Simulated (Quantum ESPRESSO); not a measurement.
# Atoms in TlS

TlS in the tetragonal space group I4/mcm; a = 7.538 Å and c = 6.738 Å. The picture shows the structure after relaxing cell and atoms with PBEsol with D3(BJ) dispersion in Quantum ESPRESSO.

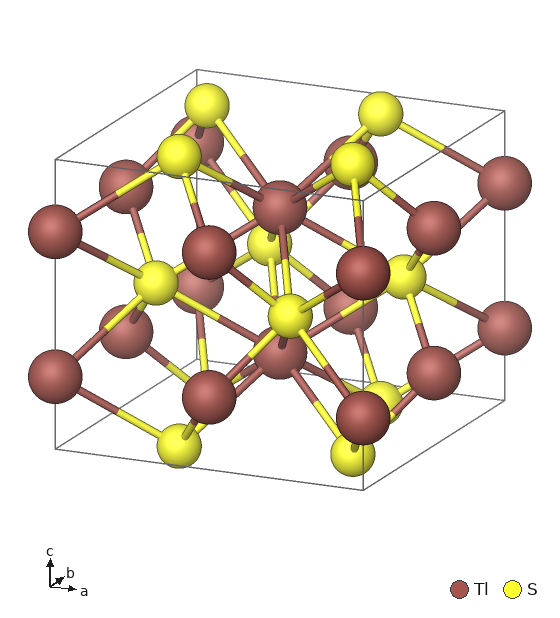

An atom on a face belongs half to this cell, one on an edge a quarter and one at a corner an eighth, since the neighbouring cells share it. That gives:

```
element       place  drawn  share of each  atoms
     Tl  on an edge      8            1/4      2
     Tl   on a face      8            1/2      4
     Tl      inside      2              1      2
      S   on a face      8            1/2      4
      S      inside      4              1      4
```

So the cell holds 8 Tl and 8 S, which is eight formula units of TlS.

Its volume is 382.84 Å³ and the atoms in it weigh 1891.52 u, so the density is 1891.52 × 1.6605 / 382.84 = 8.20 g/cm³.

Cost of the run (Quantum ESPRESSO's pw.x, cell relaxation, PBEsol+D3(BJ), TlS, 8 atoms, k-mesh 6×6×6, cutoff 612.3 eV): 12 min of wall time on 4 MPI ranks of Arm Neoverse V2, shared host.

[This study's Quantum ESPRESSO runs used version 7.5.]
